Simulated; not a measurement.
# V_O in ScOF (P2_1/c), charge −1

Aim: the structure, spin and electronic states of V_O in ScOF (P2_1/c) with charge −1. The model is a cell of 24 host atoms with 1 O taken out.

Program: an electronic-structure code. Level of theory: plane-wave PAW DFT, LDA; relaxation and single points of a defect supercell at fixed charge in a uniform background. Results are calculated unless marked as measured.

## (1) The structure

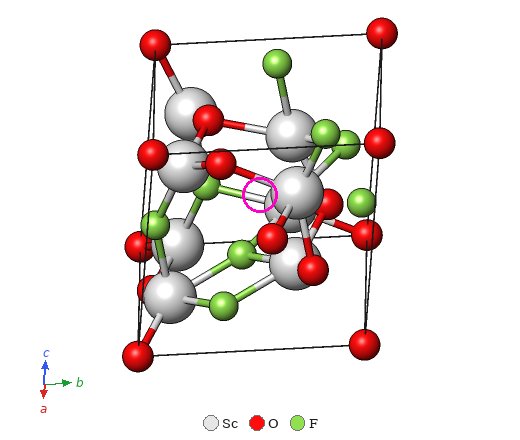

Start, viewed slightly off an axis; scandium white, oxygen red, fluorine green. A ring marks the centre wherever it is empty. Bonds to atoms that aren't drawn are left out. Some periodic images of atoms are drawn too.

The cell holds 23 atoms: 8 Sc, 7 O and 8 F. Cell: a = 7.229 Å, b = 6.580 Å, c = 7.183 Å, α = 63.2°, β = 66.1°, γ = 62.5°. It derives from ScOF (space group P2_1/c). Nearest the centre at fractional (0.393, 0.595, 0.860): Sc5 at 2.04 Å, Sc3 at 2.06 Å, Sc7 at 2.06 Å, Sc2 at 2.10 Å, F22 at 2.52 Å, O10 at 2.54 Å, O12 at 2.58 Å, O11 at 2.58 Å. The cell carries charge −1.

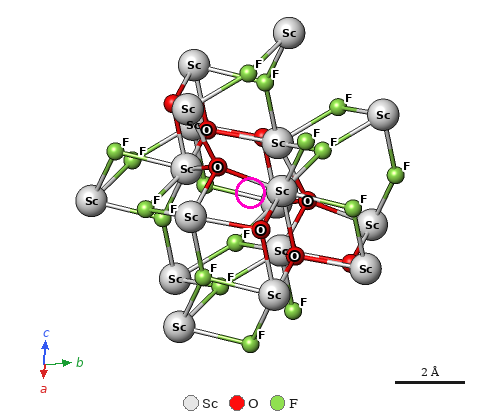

The atoms within 5 Å of the centre. A ring marks the centre wherever it is empty.

Screening for the image-charge correction: ε∞ = principal values (3.34, 3.98, 4.07), ε0 = principal values (8.42, 12.91, 13.84), computed on the host (DFPT, PBEsol, on the LDA cell), and a cell off the functional's own equilibrium shifts the ionic part.

The cell's shortest repeat is 6.6 Å.

Spin is on, and the cell's moment is fixed at 1 μB.

## (2) Relaxing the atoms, LDA

Each atom starts 0.05 Å or so off its site in a random direction. Forces are taken at one point at (¼, ¼, ¼). The cell holds 1 electron more than the neutral one, with a uniform background that keeps it neutral on the whole. The electron count is odd, so at least one spin is unpaired; this run locks the moment at 1 μB.

Input file qm1_M1.relax/input.yaml:

```yaml
crystal:
  lattice:
    - [-0.89416533, 5.06642423, 5.07834328]
    - [4.19723903, 0.0, 5.0670198]
    - [5.09140436, 5.06642423, -0.01132348]
  atoms:
    - { symbol: Sc, position: [0.03325598, 0.25494326, 0.43756937] }
    - { symbol: Sc, position: [0.53325598, 0.75494326, 0.93756937] }
    - { symbol: Sc, position: [0.43756937, 0.77423139, 0.53325598] }
    - { symbol: Sc, position: [0.93756937, 0.27423139, 0.03325598] }
    - { symbol: Sc, position: [0.46674402, 0.24505674, 0.06243063] }
    - { symbol: Sc, position: [0.96674402, 0.74505674, 0.56243063] }
    - { symbol: Sc, position: [0.06243063, 0.72576861, 0.96674402] }
    - { symbol: Sc, position: [0.56243063, 0.22576861, 0.46674402] }
    - { symbol: O, position: [0.10650854, 0.90539729, 0.63976347] }
    - { symbol: O, position: [0.60650854, 0.40539729, 0.13976347] }
    - { symbol: O, position: [0.13976347, 0.34833069, 0.10650854] }
    - { symbol: O, position: [0.63976347, 0.84833069, 0.60650854] }
    - { symbol: O, position: [0.39349146, 0.59460271, 0.86023653] }
    - { symbol: O, position: [0.89349146, 0.09460271, 0.36023653] }
    - { symbol: O, position: [0.36023653, 0.15166931, 0.39349146] }
    - { symbol: O, position: [0.86023653, 0.65166931, 0.89349146] }
    - { symbol: F, position: [0.02013192, 0.63726424, 0.30559629] }
    - { symbol: F, position: [0.52013192, 0.13726424, 0.80559629] }
    - { symbol: F, position: [0.30559629, 0.53700755, 0.52013192] }
    - { symbol: F, position: [0.80559629, 0.03700755, 0.02013192] }
    - { symbol: F, position: [0.47986808, 0.86273576, 0.19440371] }
    - { symbol: F, position: [0.97986808, 0.36273576, 0.69440371] }
    - { symbol: F, position: [0.19440371, 0.96299245, 0.97986808] }
    - { symbol: F, position: [0.69440371, 0.46299245, 0.47986808] }
  supercell: [1, 1, 1]
  defects: [{ vacancy: 12 }]
total_charge: -1
basis:
  ecutwfc: 420
  xc_grid: 2
hamiltonian:
  xc: lda
  pseudopotentials: { kind: paw, paw: { folder: soft_1 }, xc_functional: pbe }
kpoints:
  mp_grid: { grid: [1, 1, 1], shift: [0.25, 0.25, 0.25] }
magnetization:
  spin_polarized: true
  initial_magnetization: 1
  spin_locking: { lock_magnetization: hard }
scf:
  occupations: { method: fixed }
  max_iter: 60
output:
  forces: true
  charged_corrections:
    epsilon: [[3.35, 0.0, -0.09], [0.0, 4.07, 0.0], [-0.09, 0.0, 3.97]]
    static_epsilon: [[8.55, 0.0, -0.76], [0.0, 13.84, 0.0], [-0.76, 0.0, 12.78]]
relax:
  f_tol: 0.02
  max_steps: 80
  random_displacement: { amplitude: 0.05, seed: 2868 }
checkpoint:
  write: "../qm1_M1.relax.run"
  compress: false
  write_wavefunctions: true
  write_every: 100000
```

Started as:

```console
$ dft run input.yaml --threads 4 --pin off --max-ram 15073MiB --backend cpu --events-out ev --progress --plain --runs-dir out
```

Numbers of over 12 decimals in the logs are rounded to 6 here.

Output:

```text
[... repeated set-up lines and file paths are left out, and long positions are rounded to six places ...]
Engine: dft, x86_64-unknown-linux-gnu
Pseudopotentials: kind: paw
Pseudopotential: Sc, paw, valence charge 11, recommended cutoff 420 eV (normal), soft_1/Sc.paw
Pseudopotential: O, paw, valence charge 6, recommended cutoff 420 eV (normal), soft_1/O.paw
Pseudopotential: F, paw, valence charge 7, recommended cutoff 420 eV (normal), soft_1/F.paw
Functional definition: SPW92
  exchange = slater_x
  correlation = pw_c
Crystal: 23 atoms, lattice volume = 261.891 Å³
Basis set: ecut = 420 eV, 5067 PW (Γ), exchange–correlation on 100×90×100 points (8 copies of the dense FFT grid, shifted against one another)
Bands: 117, of which v1, the nominal top of the filled ones, is band 94 counted from 1 (93 counted from 0)
Symmetry: 1 space group operations
k-points: 1
Non-local potential: Sc, projectors of the file, l = 0: 3, l = 1: 2, l = 2: 3, l = 3: 1
Non-local potential: O, projectors of the file, l = 0: 2, l = 1: 2, l = 2: 1
Non-local potential: F, projectors of the file, l = 0: 2, l = 1: 2, l = 2: 1
PAW form: soft (Blöchl's): semilocal exchange-correlation on the pseudo side does not see the compensation charge
PAW frozen core: Sc, regenerated for the run's functional, and the local potential with it (the file was generated under x = pbe(κ = 0.804, μ = 0.219515), c = pbe(β = 0.066725))
PAW frozen core: O, regenerated for the run's functional, and the local potential with it (the file was generated under x = pbe(κ = 0.804, μ = 0.219515), c = pbe(β = 0.066725))
PAW frozen core: F, regenerated for the run's functional, and the local potential with it (the file was generated under x = pbe(κ = 0.804, μ = 0.219515), c = pbe(β = 0.066725))
PAW one-centre angular grid: Sc, 590 points (default); XC on 64 Gauss nodes
PAW one-centre angular grid: O, 110 points (default); XC on 64 Gauss nodes
PAW one-centre angular grid: F, 110 points (default); XC on 64 Gauss nodes
Initial density: superposition of atomic densities (chi_scale 0.1, normalization cell, long waves kept (reshape's long-wave potential 0.16 eV rms))
Starting moments: Σ|m| = 1 μB on 23 of 23 sites
Initial wavefunctions: pseudopotential atomic-orbital guess
Functional: x = slater, c = lda
SCF iter   1: F=—  HF=-27035.549650 eV  |F-HF|=—  |Δ(HF+E_count)|=         —  Δρ=1.89e-1 (↑1.88e-1 ↓1.89e-1)  dr2=5.05e2  dr2_m=3.92e-2  M=1.000 μB ∫|m|=1.014 μB  β_m=0.30  ethr=3.10e-3  ⟨swp⟩=6.0  Hψ=777  notcnv=0  defer=39
preconditioner: auto → Resta (q_TF=auto, 2.579 Å⁻¹)  ε∞=7.9  [insulator: Δε(μ)=0.111 eV  Ē_g=9.721 eV  n_scr=70 (ndim 8)  ℏωp=25.4 eV  f_vac=0.000  ε∞_Penn≈7.9]
spin=Collinear: Resta preconditioning applied to the charge; magnetization (m = ρ↑ − ρ↓) channel mixes plain (no charge-response kernel on spin).
SCF iter   2: F=—  HF=-26990.073024 eV  |F-HF|=—  |Δ(HF+E_count)|=    4.55e1  Δρ=4.61e-2 (↑4.24e-2 ↓4.61e-2)  dr2=2.16e1  dr2_m=5.34e-2  M=1.000 μB ∫|m|=1.017 μB  β_m=0.29  ethr=3.10e-3  ⟨swp⟩=4.0  Hψ=553  notcnv=0  defer=41
SCF iter   3: F=—  HF=-26987.463634 eV  |F-HF|=—  |Δ(HF+E_count)|=    2.61e0  Δρ=2.65e-2 (↑2.45e-2 ↓2.65e-2)  dr2=1.12e1  dr2_m=2.55e-2  M=1.000 μB ∫|m|=1.014 μB  β_m=0.59  ethr=3.10e-3  ⟨swp⟩=2.0  Hψ=361  notcnv=0  defer=39
SCF iter   4: F=—  HF=-26984.900969 eV  |F-HF|=—  |Δ(HF+E_count)|=    2.56e0  Δρ=1.08e-2 (↑1.08e-2 ↓1.02e-2)  dr2=3.71e0  dr2_m=5.78e-3  M=1.000 μB ∫|m|=1.025 μB  β_m=0.61  ethr=3.10e-3  ⟨swp⟩=2.0  Hψ=383  notcnv=0  defer=40
SCF iter   5: F=—  HF=-26983.956370 eV  |F-HF|=—  |Δ(HF+E_count)|=   9.45e-1  Δρ=1.11e-2 (↑1.11e-2 ↓9.30e-3)  dr2=1.57e0  dr2_m=2.50e-2  M=1.000 μB ∫|m|=1.054 μB  β_m=0.61  ethr=1.99e-3  ⟨swp⟩=3.0  Hψ=264  notcnv=0  defer=43
SCF iter   6: F=—  HF=-26983.728138 eV  |F-HF|=—  |Δ(HF+E_count)|=   2.28e-1  Δρ=8.16e-3 (↑8.16e-3 ↓6.86e-3)  dr2=8.08e-1  dr2_m=1.57e-2  M=1.000 μB ∫|m|=1.058 μB  β_m=0.59  ethr=8.37e-4  ⟨swp⟩=2.0  Hψ=260  notcnv=0  defer=42
SCF iter   7: F=—  HF=-26983.572754 eV  |F-HF|=—  |Δ(HF+E_count)|=   1.55e-1  Δρ=3.61e-3 (↑3.59e-3 ↓3.61e-3)  dr2=1.96e-1  dr2_m=2.21e-3  M=1.000 μB ∫|m|=1.056 μB  β_m=0.70  ethr=4.32e-4  ⟨swp⟩=3.0  Hψ=296  notcnv=0  defer=43
SCF iter   8: F=—  HF=-26983.527938 eV  |F-HF|=—  |Δ(HF+E_count)|=   4.48e-2  Δρ=2.85e-3 (↑2.85e-3 ↓1.60e-3)  dr2=7.30e-2  dr2_m=3.22e-3  M=1.000 μB ∫|m|=1.051 μB  β_m=0.60  ethr=1.05e-4  ⟨swp⟩=3.0  Hψ=339  notcnv=0  defer=43
SCF iter   9: F=—  HF=-26983.514872 eV  |F-HF|=—  |Δ(HF+E_count)|=   1.31e-2  Δρ=5.79e-4 (↑5.79e-4 ↓4.84e-4)  dr2=3.14e-3  dr2_m=7.66e-5  M=1.000 μB ∫|m|=1.049 μB  β_m=0.68  ethr=3.91e-5  ⟨swp⟩=4.0  Hψ=301  notcnv=0  defer=43
SCF iter  10: F=—  HF=-26983.514813 eV  |F-HF|=—  |Δ(HF+E_count)|=   5.94e-5  Δρ=2.92e-4 (↑2.92e-4 ↓1.95e-4)  dr2=7.55e-4  dr2_m=2.23e-5  M=1.000 μB ∫|m|=1.047 μB  β_m=0.71  ethr=1.68e-6  ⟨swp⟩=3.0  Hψ=322  notcnv=0  defer=43
SCF iter  11: F=—  HF=-26983.514821 eV  |F-HF|=—  |Δ(HF+E_count)|=   7.80e-6  Δρ=1.33e-4 (↑1.33e-4 ↓9.61e-5)  dr2=1.29e-4  dr2_m=6.04e-6  M=1.000 μB ∫|m|=1.046 μB  β_m=0.75  ethr=4.04e-7  ⟨swp⟩=2.5  Hψ=289  notcnv=0  defer=43
SCF iter  12: F=—  HF=-26983.514816 eV  |F-HF|=—  |Δ(HF+E_count)|=   4.82e-6  Δρ=3.73e-5 (↑3.73e-5 ↓3.54e-5)  dr2=1.32e-5  dr2_m=7.11e-8  M=1.000 μB ∫|m|=1.046 μB  β_m=0.83  ethr=6.89e-8  ⟨swp⟩=2.5  Hψ=289  notcnv=0  defer=43
SCF iter  13: F=—  HF=-26983.514816 eV  |F-HF|=—  |Δ(HF+E_count)|=   4.77e-7  Δρ=2.04e-5 (↑2.04e-5 ↓1.71e-5)  dr2=3.20e-6  dr2_m=6.97e-8  M=1.000 μB ∫|m|=1.046 μB  β_m=0.82  ethr=5.35e-9  ⟨swp⟩=5.0  Hψ=568  notcnv=0
SCF iter  14: F=-26983.514816 eV  HF=-26983.514816 eV  |F-HF|=3.98e-7  |Δ(HF+E_count)|=   2.30e-7  Δρ=8.21e-6 (↑8.21e-6 ↓7.77e-6)  dr2=6.28e-7  dr2_m=6.34e-9  M=1.000 μB ∫|m|=1.046 μB  ethr=1.71e-9  ⟨swp⟩=3.0  Hψ=522  notcnv=0
SCF 1 converged in 14 iterations: F = -26983.514816 eV  dr2 = 6.28e-7
  greatest PAW one-centre occupation: 0.999 electrons in one spin orbital (limit 2), on the Sc atom at site 3 (counted from 0), in its partial waves of l = 0
relax step   1: F+E_penalty+E_count = -26983.51481565 eV  Δ(F+E_penalty+E_count) = +0.000e0 eV  max|allowed force component| = 9.850e-1 eV/Å  Δτ_max = 0.0000 Å  (14 SCF iters, dr2 threshold 1.00e-5 eV, accepted)
[... the SCF cycles and remarks between the steps are left out from here to the last step ...]
relax step   2: F+E_penalty+E_count = -26983.88100820 eV  Δ(F+E_penalty+E_count) = -3.662e-1 eV  max|allowed force component| = 7.073e-1 eV/Å  Δτ_max = 0.0825 Å  (7 SCF iters, dr2 threshold 6.06e-5 eV, accepted)
[...]
SCF iter   1: F=—  HF=-26984.057088 eV  |F-HF|=—  |Δ(HF+E_count)|=         —  Δρ=2.88e-4 (↑2.88e-4 ↓2.42e-4)  dr2=5.13e-4  dr2_m=8.68e-6  M=1.000 μB ∫|m|=1.058 μB  β_m=0.30  ethr=2.43e-6  ⟨swp⟩=4.0  Hψ=451  notcnv=0  defer=43
SCF iter   2: F=—  HF=-26984.056986 eV  |F-HF|=—  |Δ(HF+E_count)|=   1.02e-4  Δρ=1.85e-4 (↑1.85e-4 ↓1.60e-4)  dr2=1.86e-4  dr2_m=2.89e-6  M=1.000 μB ∫|m|=1.058 μB  β_m=0.51  ethr=2.74e-7  ⟨swp⟩=1.0  Hψ=252  notcnv=0  defer=38
SCF iter   3: F=—  HF=-26984.056935 eV  |F-HF|=—  |Δ(HF+E_count)|=   5.08e-5  Δρ=5.26e-5 (↑5.26e-5 ↓4.34e-5)  dr2=1.80e-5  dr2_m=4.24e-7  M=1.000 μB ∫|m|=1.058 μB  β_m=0.53  ethr=9.96e-8  ⟨swp⟩=2.0  Hψ=317  notcnv=0  defer=38
SCF iter   4: F=—  HF=-26984.056892 eV  |F-HF|=—  |Δ(HF+E_count)|=   4.33e-5  Δρ=1.54e-5 (↑1.54e-5 ↓1.49e-5)  dr2=1.31e-6  dr2_m=1.81e-8  M=1.000 μB ∫|m|=1.058 μB  β_m=0.62  ethr=9.64e-9  ⟨swp⟩=2.0  Hψ=289  notcnv=0  defer=38
SCF iter   5: F=—  HF=-26984.056892 eV  |F-HF|=—  |Δ(HF+E_count)|=   1.13e-7  Δρ=7.14e-6 (↑7.14e-6 ↓5.55e-6)  dr2=4.27e-7  dr2_m=8.74e-9  M=1.000 μB ∫|m|=1.058 μB  β_m=0.61  ethr=7.00e-10  ⟨swp⟩=3.0  Hψ=289  notcnv=0  defer=38
iter 6 did not close the SCF: its close was put off for a magnetic moment that had not settled (scf_convergence_deferred on its scf_iter line)
SCF iter   6: F=-26984.056892 eV  HF=-26984.056892 eV  |F-HF|=8.97e-9  |Δ(HF+E_count)|=   6.51e-8  Δρ=1.76e-6 (↑1.76e-6 ↓1.65e-6)  dr2=2.75e-8  dr2_m=3.38e-10  M=1.000 μB ∫|m|=1.058 μB  β_m=0.66  ethr=5.35e-11  ⟨swp⟩=3.0  Hψ=713  notcnv=0
SCF iter   7: F=-26984.056892 eV  HF=-26984.056892 eV  |F-HF|=1.57e-9  |Δ(HF+E_count)|=   1.32e-9  Δρ=8.18e-7 (↑8.18e-7 ↓7.86e-7)  dr2=5.40e-9  dr2_m=4.15e-11  M=1.000 μB ∫|m|=1.058 μB  ethr=1.47e-11  ⟨swp⟩=1.0  Hψ=542  notcnv=0
SCF 7 converged in 7 iterations: F = -26984.056892 eV  dr2 = 5.40e-9
relax step   7: F+E_penalty+E_count = -26984.05689177 eV  Δ(F+E_penalty+E_count) = -2.969e-4 eV  max|allowed force component| = 9.049e-3 eV/Å  Δτ_max = 0.0047 Å  (7 SCF iters, accepted)
NSCF: frozen V_eff on 1 k-points
the band table was solved once a step of the walk had ended and its energy, with any forces and stress, was formed, with the checks that follow a solve (1154 applications of the Hamiltonian). They found nothing against the state; [...]
SCF converged after 7 iterations
Stability checked in part: among states of this total moment the steps that led to this state did not find it unstable. No probe was made; neither looks for a lower state of another moment (fixed_total_moment; see scf.lower_state_search)
Magnetization: 1.0000 μB (94.0000 up, 93.0000 down)
Absolute magnetization: 1.0604 μB (∫|ρ↑−ρ↓|, with the PAW one-centre terms)
Spin contamination: 0.0013 ħ² per cell (⟨S²⟩ above its minimum at these occupations)
Per-site moments (μB) at R_I (Å): [(0.023838, 0.835256), (0.073706, 0.829671), (0.038590, 0.833675), [... 20 left out ...]
Free energy (F): -26984.056892 eV
Harris-Foulkes:  -26984.056892 eV  (|F-HF|=1.57e-9)
Internal energy: -26984.056892 eV  (E = F + TS)
E sigma→0 (E₀):  -26984.056892 eV
Fermi energy:    11.619127 (↑ 11.619127, ↓ 10.484037) eV
--- Per-component energies (eV) ---
  E_band       = -1409.870330
  E_kinetic    = 4451.910980
  E_local      = -12909.045173  (includes V_loc(G=0)·N_el)
  E_nonlocal   = 2246.342631
  E_hartree    = 4683.910460
  E_xc         = -1801.763601
  E_vxc        = -2289.883217  (∫ρ·V_xc dr)
  E_paw        = -10149.902052  (= ΣΔE_a)
  E_vpaw       = -2277.028153  (= ΣTr[D̂ρ^β])
  E_aug_tail   = 0.011489  (compensation charges beyond the density's cutoff)
  E_ewald      = -13509.545475
  E_core_change = 4.023849  (= ΣΔE_core)
  E_smearing   = -0.000000  (= −TS)
  E_closure    = -0.000000  (closes the sum)
  E_deformation_potential = -17.954955  (in the stress; not in F)
  Σ components = -26984.056892   (vs F -26984.056892, Δ=0.00e0)
--- Forces (eV/Å), atoms counted from 1 ---
  atom   1  Sc    -0.00178067    -0.00239471    -0.00163414
  atom   2  Sc     0.00131186     0.00609049    -0.00049909
  atom   3  Sc    -0.00322384    -0.00085219    -0.00651374
  atom   4  Sc     0.00003627    -0.00157103     0.00268447
  atom   5  Sc     0.00010864    -0.00027306    -0.00167895
  atom   6  Sc    -0.00129803     0.00258370    -0.00259733
  atom   7  Sc    -0.00096359    -0.00247855    -0.00042034
  atom   8  Sc    -0.00036782    -0.00289212     0.00169502
  atom   9  O      0.00159093     0.00112060    -0.00263962
  atom  10  O      0.00024130    -0.00356446     0.00748026
  atom  11  O      0.00030215     0.00766096     0.00551777
  atom  12  O      0.00535628    -0.00161898     0.00291831
  atom  13  O      0.00326417     0.00167175    -0.00904828
  atom  14  O     -0.00159072     0.00526336     0.00359474
  atom  15  O      0.00048209    -0.00794099    -0.00091488
  atom  16  F     -0.00184489    -0.00137916     0.00044445
  atom  17  F      0.00198071    -0.00124311     0.00302823
  atom  18  F     -0.00532235     0.00081079    -0.00101544
  atom  19  F      0.00001728     0.00154472    -0.00108934
  atom  20  F      0.00095524     0.00147032     0.00237296
  atom  21  F     -0.00032568     0.00073671     0.00028783
  atom  22  F     -0.00037552     0.00067090     0.00043562
  atom  23  F      0.00145953    -0.00340177    -0.00239445
  max |Σ_I F_I| component: 1.42e-5 eV/Å
--- Charged-cell corrections in eV (Makov–Payne, q = -1.000 e, ε = [[8.550, 0.000, -0.760], [0.000, 13.840, 0.000], [-0.760, 0.000, 12.780]]) ---
  F (periodic)     = -26984.056892  (uncorrected; the corrections below are reported, never added to it)
  E_corr1          = +0.282807  (monopole, q²α_M/2ε̄L, of the cell on which ε is isotropic)
  F Makov-Payne    = -26983.774085  (F + E_corr1; no measured alignment; for a localised charge, not one spread in a band: unchecked)
  no potential alignment in this run, which stands beside a crystal: run the host's input off dft write-host-input, and read the two finished runs by dft place-levels (neither reads a slab, a wire or a sheet, whose cell leaves a vacuum)
--- Band table (eV) ---
  k-point 0 ↑: bands = ["-39.3023", "-39.2104", "-39.0308", "-38.9968", [... 109 left out ...] "13.7572", "13.8577", "13.9635", "14.0374"]
  k-point 0 ↓: bands = ["-39.2714", "-39.1592", "-38.9280", "-38.9098", [... 109 left out ...] "13.8314", "13.9407", "14.0270", "14.0906"]
--- Relaxed structure (7 steps of the walk, 7 accepted, 0 SCFs on fresh bases) ---
  F+E_penalty+E_count = -26984.05689177 eV   max|allowed force component| = 9.049e-3 eV/Å
  atoms:
    - { symbol: Sc, position: [0.038272, 0.251814, 0.435252] }
    - { symbol: Sc, position: [0.529076, 0.754483, 0.937480] }
    - { symbol: Sc, position: [0.439930, 0.775136, 0.528514] }
    - { symbol: Sc, position: [0.927827, 0.281465, 0.031897] }
    - { symbol: Sc, position: [0.464134, 0.252583, 0.059430] }
    - { symbol: Sc, position: [0.967508, 0.745267, 0.566762] }
    - { symbol: Sc, position: [0.061231, 0.725053, 0.972465] }
    - { symbol: Sc, position: [0.567738, 0.221759, 0.464893] }
    - { symbol: O, position: [0.112158, 0.901225, 0.645697] }
    - { symbol: O, position: [0.591612, 0.414327, 0.145789] }
    - { symbol: O, position: [0.143069, 0.351291, 0.099535] }
    - { symbol: O, position: [0.638492, 0.842934, 0.608670] }
    - { symbol: O, position: [0.903342, 0.089453, 0.356426] }
    - { symbol: O, position: [0.358201, 0.154935, 0.394990] }
    - { symbol: O, position: [0.858794, 0.652355, 0.893347] }
    - { symbol: F, position: [0.019149, 0.639541, 0.308134] }
    - { symbol: F, position: [0.528753, 0.139498, 0.801792] }
    - { symbol: F, position: [0.306074, 0.532361, 0.528353] }
    - { symbol: F, position: [0.802989, 0.040679, 0.024962] }
    - { symbol: F, position: [0.467134, 0.865392, 0.193564] }
    - { symbol: F, position: [0.977553, 0.364534, 0.690379] }
    - { symbol: F, position: [0.196211, 0.968606, 0.963144] }
    - { symbol: F, position: [0.700367, 0.468343, 0.466699] }
```

Run time: 17 s. Hardware: 4 threads of Intel Xeon Platinum 8175M at 2.50GHz (Skylake/Cascade Lake), shared host; peak memory 0.7 GiB.

(Continued in part 2 of 2.)

[Logs are printed without paths, hosts, clocks, repeated set-up lines and the standing remarks that a program may print on its own settings, such as how far it seeks lower states.]

[Hosts, paths, dates, database ids (printed as entryN), source tags and the programs' standing remarks are cut or masked in the printed files.]

[A defect's name tells the site on which it was built; relaxed atoms can leave that site.]

[For some hosts the program warned that the k-mesh of the response run may be too coarse for force constants and the static dielectric constant; such warnings are not shown here.]
